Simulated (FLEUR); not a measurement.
# GdS: one coupling from two orders, and a test

Can a spin model with one coupling foretell the energy of a further order of GdS?

Program: FLEUR MaX-R8.1. Level of theory: PBEsol with U = 6.7 eV, J = 0.7 eV on Gd f; all-electron FLAPW, Dirac cores, scalar-relativistic bands. Results are calculated unless marked as measured.

## (1) Starting point

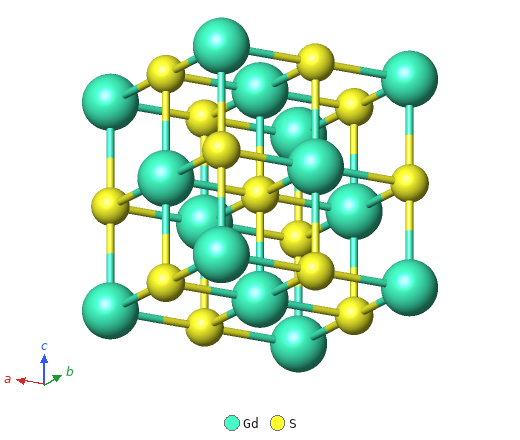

The cell as given, from a free direction (gadolinium teal, sulfur yellow). This picture shows the conventional cell, with its axes. Some periodic images of atoms are drawn too.

The cell comes from a database of computed structures and need not be the stable phase.

## (2) The parallel order

All energies count from this run. The U counters the self-interaction that shrinks the moments of a localised shell.

The file n_mmp_mat seeds the f occupations with whole cubic orbitals by Hund's first rule, so that the U acts from the first pass. inpgen writes inp.xml from crystal.txt; cutoffs, mixing, functional, smearing and local orbitals are then set in the file. The k list default-1 (kpts.xml, not shown) is a Γ-centred 6×6×6 mesh; where the ranks do not divide the number of points, some are split in two of half the weight.

File inp.xml:

```
<?xml version="1.0" encoding="UTF-8" standalone="no"?>
<fleurInput fleurInputVersion="0.39">
   <comment>
      GdS
   </comment>
   <calculationSetup>
      <cutoffs Kmax="3.69" Gmax="11.1" GmaxXC="11.1" numbands="0"/>
      <scfLoop itmax="130" minDistance="0.0001" maxIterBroyd="15" imix="Anderson" alpha="0.05" precondParam="0.0" spinf="2.0" sdNocoIR="T"/>
      <coreElectrons ctail="T" frcor="F" kcrel="0" coretail_lmax="0"/>
      <xcFunctional name="PBEs" relativisticCorrections="F"/>
      <magnetism jspins="2"/>
      <soc l_soc="F" theta="0.0" phi="0.0" spav="F"/>
      <expertModes spex="0" secvar="F"/>
      <geometryOptimization l_f="F" forcealpha="1.0" forcemix="BFGS" epsdisp="0.00001" epsforce="0.00001"/>
      <ldaU l_linMix="F" mixParam="0.05" spinf="1.0"/>
   </calculationSetup>
   <cell>
      <bzIntegration valenceElectrons="24.0" mode="hist" fermiSmearingEnergy="0.00293995">
         <kPointListSelection listName="default-1"/>
         <xi:include xmlns:xi="http://www.w3.org/2001/XInclude" href="kpts.xml"> </xi:include>
      </bzIntegration>
      <xi:include xmlns:xi="http://www.w3.org/2001/XInclude" href="sym.xml"> </xi:include>
      <bulkLattice scale="1.0">
         <bravaisMatrix>
            <row-1>    0.0000000000000000     5.2829153233779733     5.2829153233779733</row-1>
            <row-2>    5.2829153233779733     0.0000000000000000     5.2829153233779733</row-2>
            <row-3>    5.2829153233779733     5.2829153233779733     0.0000000000000000</row-3>
         </bravaisMatrix>
      </bulkLattice>
   </cell>
   <atomSpecies>
      <species name="Gadolinium7.000" element="Gd" atomicNumber="64">
         <mtSphere radius="2.8" gridPoints="925" logIncrement="0.014"/>
         <atomicCutoffs lmax="10" lnonsphr="8"/>
         <electronConfig flipSpins="F">
            <coreConfig>(1s1/2) (2s1/2) (2p1/2) (2p3/2) (3s1/2) (3p1/2) (3p3/2) (4s1/2) (3d3/2) (3d5/2) (4p1/2) (4p3/2) (4d3/2) (4d5/2)</coreConfig>
            <valenceConfig>(5s1/2) (5p1/2) (5p3/2) (6s1/2) (4f5/2) (4f7/2) (5d3/2) (5d5/2)</valenceConfig>
            <stateOccupation state="(4f5/2)" spinUp="2.5" spinDown="0.5"/>
            <stateOccupation state="(4f7/2)" spinUp="4.0" spinDown="0.0"/>
            <stateOccupation state="(5d3/2)" spinUp="0.4" spinDown="0.0"/>
            <stateOccupation state="(5d5/2)" spinUp="0.6" spinDown="0.0"/>
         </electronConfig>
         <energyParameters s="6" p="6" d="5" f="4"/>
         <ldaU l="3" U="6.7" J="0.7" l_amf="F"/>
         <lo type="SCLO" l="0" n="5" eDeriv="0"/>
         <lo type="SCLO" l="1" n="5" eDeriv="0"/>
      </species>
      <species name="Sulfur (S)" element="S" atomicNumber="16">
         <mtSphere radius="2.03" gridPoints="671" logIncrement="0.017"/>
         <atomicCutoffs lmax="8" lnonsphr="6"/>
         <electronConfig flipSpins="F">
            <coreConfig>(1s1/2) (2s1/2) (2p1/2) (2p3/2)</coreConfig>
            <valenceConfig>(3s1/2) (3p1/2) (3p3/2)</valenceConfig>
            <stateOccupation state="(3p1/2)" spinUp="0.666667" spinDown="0.666667"/>
            <stateOccupation state="(3p3/2)" spinUp="1.333333" spinDown="1.333333"/>
         </electronConfig>
         <energyParameters s="3" p="3" d="3" f="4"/>
      </species>
   </atomSpecies>
   <atomGroups>
      <atomGroup species="Gadolinium7.000">
         <relPos label="                   1">.0000000000 .0000000000 .0000000000</relPos>
         <force calculate="T" relaxXYZ="TTT"/>
      </atomGroup>
      <atomGroup species="Sulfur (S)">
         <relPos label="                   2">1.000/2.000 1.000/2.000 1.000/2.000</relPos>
         <force calculate="T" relaxXYZ="TTT"/>
      </atomGroup>
   </atomGroups>
   <output dos="F" band="F" slice="F">
      <bandDOS minEnergy="-.5*Htr" maxEnergy="0.5*Htr" sigma="0.015" storeEVData="T"/>
      <plotting iplot="0" polar="F">
         <plot TwoD="T" vec1="  1.0  0.0  0.0" vec2="  0.0  1.0  0.0" vec3="  0.0  0.0  1.0" zero="  0.0  0.0  0.0" file="plot"/>
      </plotting>
      <moessbauerParams electricFieldGradient="F" isomerShift="F" coreHyperfine="F" valenceHyperfine="F"/>
   </output>
</fleurInput>
```

File crystal.txt:

```
GdS
&input film=F cartesian=F /
0.00000000000  2.79559839630  2.79559839630
2.79559839630  0.00000000000  2.79559839630
2.79559839630  2.79559839630  0.00000000000
1.8897261246
1.0 1.0 1.0

2
64 0.00000000000  0.00000000000  0.00000000000 : 7.000
16 0.50000000000  0.50000000000  0.50000000000

&kpt div1=6 div2=6 div3=6 gamma=T /
```

Launch:

```bash
> OMP_NUM_THREADS=1 inpgen -f crystal.txt > inpgen.log  # inp.xml is then edited as shown
> OMP_NUM_THREADS=1 mpirun -n 4 fleur_MPI > fleur.log
```

Output:

```text
Welcome to FLEUR        (www.flapw.de)
      MaX-Release 8.1          (www.max-centre.eu)

 ========== k-point set info ==========
 Selected k-point list: default-1
 k-point list type: mesh
 6 x 6 x 6
 Number of k points: 16

 [... set-up left out ...]
 Iteration:     1   Distance:      23.45319338 me/bohr^3
 Iteration:     2   Distance:      22.41992428 me/bohr^3
 Iteration:     3   Distance:       7.01738053 me/bohr^3
 Iteration:     4   Distance:       3.19201191 me/bohr^3
 Iteration:     5   Distance:       1.29360005 me/bohr^3
[...]
[... left out ...]
            <freeEnergy value="-11675.4358373564"/>
            <extrapolationTo0K value="-11675.4356138815"/>
         </totalEnergy>
         [... left out ...]
         <ldaUDensityMatrixConvergence>
            <distance spin="1" distance="0.000000"/>
            <distance spin="2" distance="0.000001"/>
         </ldaUDensityMatrixConvergence>
         <densityConvergence units="me/bohr^3">
            <chargeDensity spin="1" distance="0.0000113186"/>
            <chargeDensity spin="2" distance="0.0000200212"/>
            <overallChargeDensity distance="0.0000214985"/>
            <spinDensity distance="0.0000244076"/>
         </densityConvergence>
      </iteration>
```

Run time: 9.7 s. Hardware: 4 MPI ranks of Intel Xeon Platinum 8488C (Sapphire Rapids), shared host; peak memory 0.24 GiB; 38 s of CPU time.

Spin moment in the muffin-tin sphere by atom:

| atom | spin moment in the muffin-tin sphere (μB) |
| --- | --- |
| Gd1 | 7.06 |
| S2 | -0.04 |

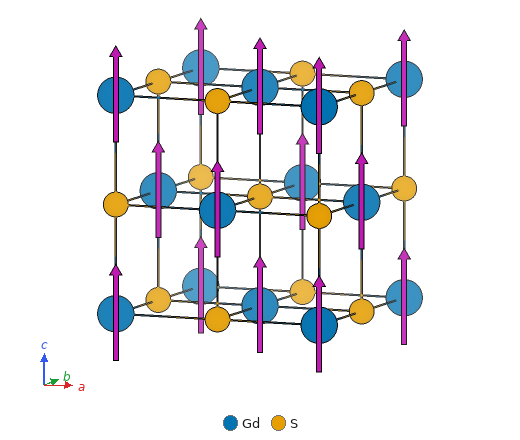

Spin moment in the muffin-tin sphere as arrows, the longest 7.06 μB. Up and down stand for the sign. Arrows give size and sign along the axis of quantisation, drawn up and down the page. Some periodic images of atoms are drawn too.

Read from the output:

* free energy: -317704.7942 eV
* program's band gap on this mesh (in a metal only a level spacing): 0 eV
* magnetization: 7.086 μB
* final state: ferromagnetic

After 15 cycles the largest moment stands at 7.06 μB.

## (3) The orders used for the fit

The other orders were run with the same settings, on meshes that hold the same points. Free energies are divided by the number of Gd atoms; q is in fractions of the reciprocal vectors of the first run's cell.

| order | atoms | mesh | free energy (eV) | eV per Gd | largest moment (μB) |
| --- | --- | --- | --- | --- | --- |
| F + | 2 | 6×6×6 | -317704.7942 | -317704.7942 | 7.06 |
| AF q=(0,0,1/2) +- | 4 | 6×6×3 | -635409.6390 | -317704.8195 | 7.15 |

## (4) Counting neighbours

With E = −Σ J e_i·e_j over ordered pairs of unit vectors, turning a neighbour from parallel to opposed costs 2J a Gd atom. So an order lies 2 Σ n J over the parallel one, n being the opposed neighbours in each shell.

| shell | distance (Å) | neighbours | opposed in AF q=(0,0,1/2) +- | opposed in AF q=(0,1/2,1/2) +- |
| --- | --- | --- | --- | --- |
| J1 | 3.95 | 12 | 6 | 8 |
| J2 | 5.59 | 6 | 6 | 0 |

Only J1 is kept.

## (5) Solving

```
2 × 6 × J1 = -25.3 meV    (AF q=(0,0,1/2) +-)
J1 = -2.11 meV
```

## (6) The test

The couplings now give the orders that were left out:

```
2 × 8 × (-2.11) = -33.8 meV    (AF q=(0,1/2,1/2) +-)
```

The runs themselves:

| order | atoms | mesh | free energy (eV) | eV per Gd | largest moment (μB) | over the parallel order (meV) | foretold (meV) |
| --- | --- | --- | --- | --- | --- | --- | --- |
| AF q=(0,1/2,1/2) +- | 4 | 6×3×6 | -635409.6059 | -317704.8030 | 7.10 | -8.8 | -33.8 |

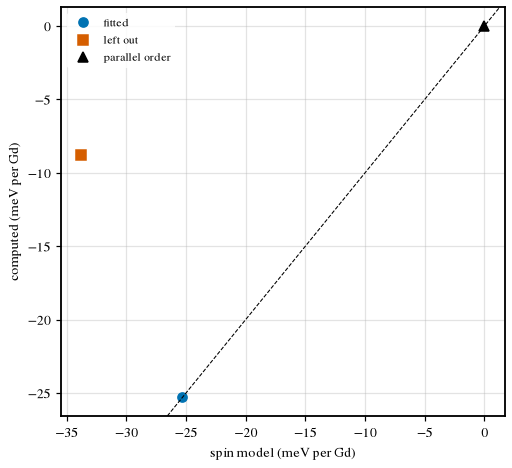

Computed energies of the orders against the model; the dashed line marks agreement.

## (7) One more shell

One try is to add the next shell, though changing moments can also cause the miss. Both differences then fix both couplings, and no order is left for a test.

```
2 × 6 × J1 + 2 × 6 × J2 = -25.3 meV    (AF q=(0,0,1/2) +-)
2 × 8 × J1 = -8.8 meV    (AF q=(0,1/2,1/2) +-)
J1 = -0.55 meV
J2 = -1.56 meV
```

## (8) Summary of results

| Property | Result |
| --- | --- |
| effective coupling of the reversed pairs, counted on J1 (Gd–Gd at 3.95 Å) | -2.11 meV |
| largest miss on the orders left out | 25 meV |
| J1 with two shells | -0.55 meV |
| J2 with two shells | -1.56 meV |

The model misses the order left out by 25 meV, 99 % of the largest distance from the parallel order, so it fails: these couplings alone don't describe the crystal. With the next shell added the couplings are J1 = -0.55 and J2 = -1.56 meV, untested. The largest moments of the orders differ by 1.2 % of the greatest. One difference fixes one number: it sums all reversed shells and need not be the coupling of the nearest one, even in sign. The f shell is half filled, so the spin-only picture is fair.

[Logs and program files are shortened in this print: banners, set-up blocks, solver, clock and traceback lines can be left out without a mark of their own.]

[Logs are printed without paths, hosts, clocks, repeated set-up lines and the standing remarks that a program may print on its own settings, such as how far it seeks lower states.]

[Hosts, paths, dates, database ids (printed as entryN), source tags and the programs' standing remarks are cut or masked in the printed files.]

[Where a cell is said to come from a database of computed structures, the database is the Materials Project.]
